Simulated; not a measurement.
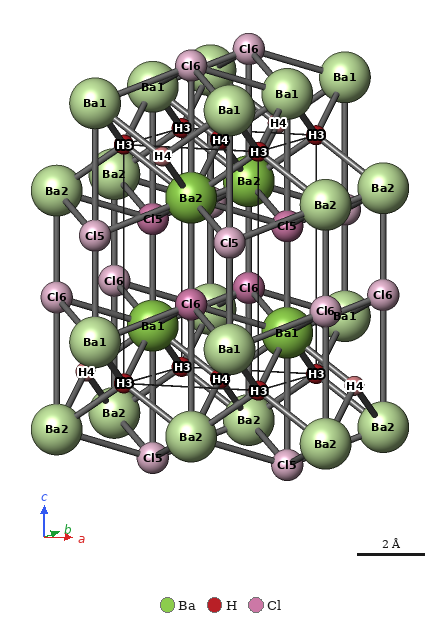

**Figure 1.** The input geometry (ball-and-stick view of the cell of the calculation, seen slightly off an axis; neighbours outside the cell are drawn fainter; atoms are numbered from 1 in the order of the input). An atom can appear more than once, as a periodic image.

Single-point calculation of BaHCl

BaHCl (6 atoms in the cell), computed with DFT, r2SCAN, plane waves, PAW, no spin polarisation.

The structure derives from an entry of the Crystallography Open Database. The geometry comes from this level: r2SCAN. It belongs to a series of runs on one base structure; here: own cell. Figures and captions count atoms from 1; the log counts them from 0 in places.

Log:
```
scf.n_extra_bands = 5 over 18 filled bands (N_el = 36.0): the run solves 23 bands
Engine: dft, aarch64-unknown-linux-gnu
Pseudopotentials: kind: paw
Pseudopotential: Ba, paw, valence charge 10, recommended cutoff 500 eV (meta_gga), Ba.paw
Pseudopotential: H, paw, valence charge 1, recommended cutoff 500 eV (meta_gga), H.paw
Pseudopotential: Cl, paw, valence charge 7, recommended cutoff 500 eV (meta_gga), Cl.paw
Functional definition: r2SCAN
  parameter k0 = 0.174
  parameter k1 = 0.065
  parameter a1 = 4.9479
  exchange = r2scan_x(k0 = k0, k1 = k1, a1 = a1)
  correlation = r2scan_c
Crystal: 6 atoms, lattice volume = 140.122 Å³
Basis set: ecut = 500 eV, 3551 PW (Γ), exchange–correlation on 144×144×216 points (64 copies of the dense FFT grid, shifted against one another)
Bands: 23, of which v1, the nominal top of the filled ones, is band 18 counted from 1 (17 counted from 0)
Symmetry: 16 space group operations
Space group: P4/nmm (ITA 129), of the structure as read, at distance tolerance 5.2e-5 Å
k-points: 30 of 144
Non-local potential: Ba, projectors of the file, l = 0: 3, l = 1: 2, l = 2: 2, l = 3: 2
Non-local potential: H, projectors of the file, l = 0: 2, l = 1: 1
Non-local potential: Cl, projectors of the file, l = 0: 2, l = 1: 2, l = 2: 2
PAW form: soft (Blöchl's): semilocal exchange-correlation on the pseudo side does not see the compensation charge
PAW frozen core: Ba, regenerated for the run's functional (the file was generated under x = pbe(κ = 0.804, μ = 0.2195149727645171), c = pbe(β = 0.06672455060314922))
PAW frozen core: Cl, regenerated for the run's functional (the file was generated under x = pbe(κ = 0.804, μ = 0.2195149727645171), c = pbe(β = 0.06672455060314922))
PAW one-centre angular grid: Ba, 302 points (default); XC on 160 Gauss nodes
PAW one-centre angular grid: H, 302 points (default); XC on 160 Gauss nodes
PAW one-centre angular grid: Cl, 302 points (default); XC on 160 Gauss nodes
Initial density: superposition of atomic densities (neutral atoms: chi_scale 0, normalization atom), corrected by the library's trained network
Initial wavefunctions: pseudopotential atomic-orbital guess
Functional: x = r2scan, c = r2scan; τ floored in thin density (d = 2e-4 eV/Å³)
SCF iter   1: F=—  HF=-14138.911892 eV  |F-HF|=—  |Δ(HF+E_count)|=         —  Δρ=4.58e-3  dr2=3.03e-2  dr2_τ=8.89e-3  ethr=1.77e-3  ⟨swp⟩=5.4  Hψ=3078  notcnv=0  defer=71
preconditioner: auto → Resta (q_TF=auto, 2.175 Å⁻¹)  ε∞=2.9  [insulator: Δε(μ)=3.840 eV  Ē_g=12.787 eV  n_scr=20 (ndim 8)  ℏωp=17.7 eV  f_vac=0.002  ε∞_Penn≈2.9]
SCF iter   2: F=—  HF=-14139.000415 eV  |F-HF|=—  |Δ(HF+E_count)|=   8.85e-2  Δρ=2.38e-3  dr2=7.38e-3  dr2_τ=3.73e-4  ethr=8.41e-5  ⟨swp⟩=3.1  Hψ=1606  notcnv=0  defer=90
SCF iter   3: F=—  HF=-14138.999154 eV  |F-HF|=—  |Δ(HF+E_count)|=   1.26e-3  Δρ=4.03e-4  dr2=1.91e-4  dr2_τ=2.54e-5  ethr=2.05e-5  ⟨swp⟩=3.0  Hψ=1230  notcnv=0  defer=90
SCF iter   4: F=—  HF=-14138.999224 eV  |F-HF|=—  |Δ(HF+E_count)|=   6.97e-5  Δρ=1.48e-4  dr2=2.17e-5  dr2_τ=2.86e-6  ethr=5.29e-7  ⟨swp⟩=2.1  Hψ=1131  notcnv=0  defer=90
SCF iter   5: F=—  HF=-14138.999317 eV  |F-HF|=—  |Δ(HF+E_count)|=   9.35e-5  Δρ=2.53e-5  dr2=9.07e-7  dr2_τ=1.82e-7  ethr=6.04e-8  ⟨swp⟩=2.0  Hψ=1096  notcnv=0  defer=61
SCF iter   6: F=—  HF=-14138.999318 eV  |F-HF|=—  |Δ(HF+E_count)|=   5.38e-7  Δρ=1.01e-5  dr2=1.30e-7  dr2_τ=7.67e-9  ethr=2.78e-10  ⟨swp⟩=13.6  Hψ=5043  notcnv=0
SCF iter   7: F=-14138.999318 eV  HF=-14138.999318 eV  |F-HF|=9.82e-10  |Δ(HF+E_count)|=   6.03e-8  Δρ=1.41e-6  dr2=3.17e-9  dr2_τ=3.56e-10  ethr=2.78e-10  ⟨swp⟩=4.1  Hψ=2351  notcnv=0
SCF 1 converged in 7 iterations: F = -14138.999318 eV  dr2 = 3.17e-9
  greatest PAW one-centre occupation: 0.949 electrons in one spin orbital (limit 2), on the Ba atom at site 1 (counted from 0), in its partial waves of l = 0
SCF converged after 7 iterations
Free energy (F): -14138.999318 eV
Harris-Foulkes:  -14138.999318 eV  (|F-HF|=9.82e-10)
Internal energy: -14138.999318 eV  (E = F + TS)
E sigma→0 (E₀):  -14138.999318 eV
Fermi energy:    4.750433 eV
--- Per-component energies (eV) ---
  E_band       = -159.458192
  E_kinetic    = 687.174681
  E_local      = -1013.244926  (includes V_loc(G=0)·N_el)
  E_nonlocal   = 170.452597
  E_hartree    = 310.862863
  E_xc         = -543.156894
  E_vxc        = -592.583131  (∫ρ·V_xc dr)
  E_paw        = -11837.106312  (= ΣΔE_a)
  E_vpaw       = -62.387102  (= ΣTr[D̂ρ^β])
  E_aug_tail   = -0.000764  (compensation charges beyond the density's cutoff)
  E_vtau       = 29.405337  (kinetic-family band-sum trace: ∫τ·v_τ [+ j·A + Jᵃ·Aᵃ] dr)
  E_ewald      = -1913.848581
  E_core_change = -0.131982  (= ΣΔE_core)
  E_smearing   = -0.000000  (= −TS)
  E_closure    = -0.000000  (closes the sum)
  Σ components = -14138.999318   (vs F -14138.999318, Δ=0.00e0)
--- Forces (eV/Å), atoms counted from 1 ---
  atom   1  Ba     0.00000000     0.00000000     0.00063369
  atom   2  Ba     0.00000000     0.00000000    -0.00063369
  atom   3  H      0.00000000     0.00000000     0.00000000
  atom   4  H      0.00000000     0.00000000     0.00000000
  atom   5  Cl     0.00000000     0.00000000    -0.00115382
  atom   6  Cl     0.00000000     0.00000000     0.00115382
  max |Σ_I F_I| component: 2.17e-19 eV/Å
--- Stress (GPa, compression-positive) ---
        0.004288       0.000000       0.000000
        0.000000       0.004288       0.000000
        0.000000       0.000000      -0.017527
  P = ⅓ Tr σ = -0.0030 GPa (-0.030 kbar)
--- Band table (eV; the first three rows and the last of 30) ---
  k-point 0: bands = ["-21.7315", "-21.6769", "-10.0668", "-9.7553", "-6.6798", "-6.4930", "-6.4930", "-6.3822", "-6.3488", "-6.3488", "1.9022", "2.3400", "2.3400", "2.6730", "2.8596", "2.8596", "3.9764", "4.3257", "9.0889", "9.7155", "10.1999", "10.2387", "10.2387"]
  k-point 1: bands = ["-21.7282", "-21.6803", "-10.0804", "-9.7525", "-6.7172", "-6.4820", "-6.4820", "-6.3603", "-6.3603", "-6.2982", "1.8367", "2.2804", "2.3291", "2.3291", "2.8708", "2.8708", "4.3365", "4.4190", "8.7555", "9.7534", "10.3484", "10.3484", "10.7872"]
  k-point 2: bands = ["-21.7242", "-21.6843", "-10.0933", "-9.7504", "-6.7403", "-6.4683", "-6.4683", "-6.3744", "-6.3744", "-6.2280", "1.7928", "1.9821", "2.3188", "2.3188", "2.8815", "2.8815", "4.3475", "4.7504", "8.5407", "9.7033", "10.4814", "10.4814", "11.3495"]
  k-point 29: bands = ["-21.6619", "-21.6619", "-9.8651", "-9.8651", "-6.8660", "-6.8660", "-6.6400", "-6.6400", "-6.4304", "-6.4304", "1.8742", "1.8742", "2.2029", "2.2029", "2.7771", "2.7771", "4.4325", "4.4325", "10.5629", "10.5629", "11.4206", "11.4206", "12.6851"]
```

The run was set up as follows.

Input file:
```yaml
crystal:
  lattice:
    - [4.400002073, 0.0, 0.0]
    - [0.0, 4.400002073, 0.0]
    - [0.0, 0.0, 7.2377234146]
  atoms:
    - { symbol: Ba, position: [0.0, 0.5, 0.2074819649] }
    - { symbol: Ba, position: [0.5, 0.0, 0.7925180351] }
    - { symbol: H, position: [0.0, 0.0, 0.0] }
    - { symbol: H, position: [0.5, 0.5, 0.0] }
    - { symbol: Cl, position: [0.0, 0.5, 0.653956133] }
    - { symbol: Cl, position: [0.5, 0.0, 0.346043867] }
kpoints:
  mp_grid: { grid: [6, 6, 4] }
hamiltonian:
  xc: r2scan
scf:
  occupations: { method: fixed }
  n_extra_bands: 5
output:
  forces: true
  stress: true
  eigenvalues: true
```

Launched with:
```bash
dft run input.yaml --threads 2 --pin off --max-ram 3686MiB --backend cpu --events-out ev --progress --plain --runs-dir out
```

Results in brief:

| quantity | value |
| --- | --- |
| outcome | converged |
| space group (tolerance 0.01 Å) | P4/nmm (129) |
| electrons treated | 36 |
| free energy | −14138.9993 eV |
| Fermi energy | 4.750 eV |
| gap on the k-point mesh | 3.79 eV |
| pressure | 0.00 GPa |
| largest force (length of the vector) | 0.001 eV/Å |
| hardware | 2 threads of Arm Neoverse V2, 24 GiB of memory available, shared host |
| wall time | 6.7 s (CPU time 13 s) |
| peak memory | 0.71 GiB |
